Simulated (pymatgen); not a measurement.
# Which form of Li₂Cr₂H₄O₉?

Li₂Cr₂H₄O₉ is shown here in two structures: monoclinic C2/c with a = 7.614 Å, b = 7.846 Å, c = 12.973 Å and β = 96.4°, and monoclinic Cc with a = 13.634 Å, b = 7.765 Å, c = 8.956 Å and β = 92.8°; both cells were computed by DFT. Both X-ray powder patterns were calculated from the crystal structure from 1° to 35° for Fe Kα radiation (1.9373 Å) (kinematic theory, neutral, spherical atoms, the atoms at rest). Lines under 2 % of the strongest are left out.

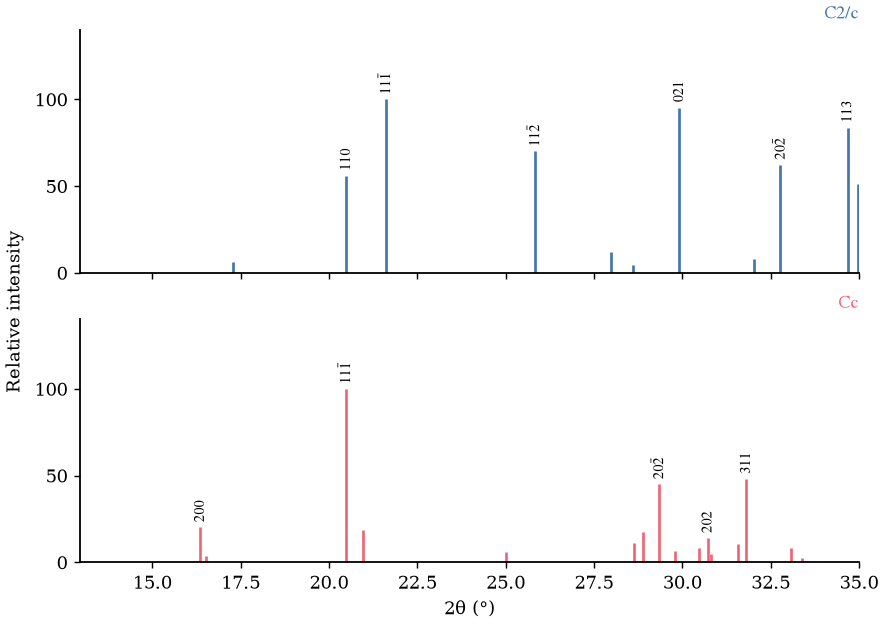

A line at 21.61° (100 %) points to C2/c: Cc has none within 0.6° of it. The C2/c form takes 11.3 Å³ an atom, the Cc form 13.9 Å³. The simulation doesn't tell which of the two is stable.

Run times and hardware (pymatgen, X-ray powder pattern, Li2Cr2H4O9): 2 runs, 1.4 s each, on 1 thread of Arm Neoverse V1, shared host.
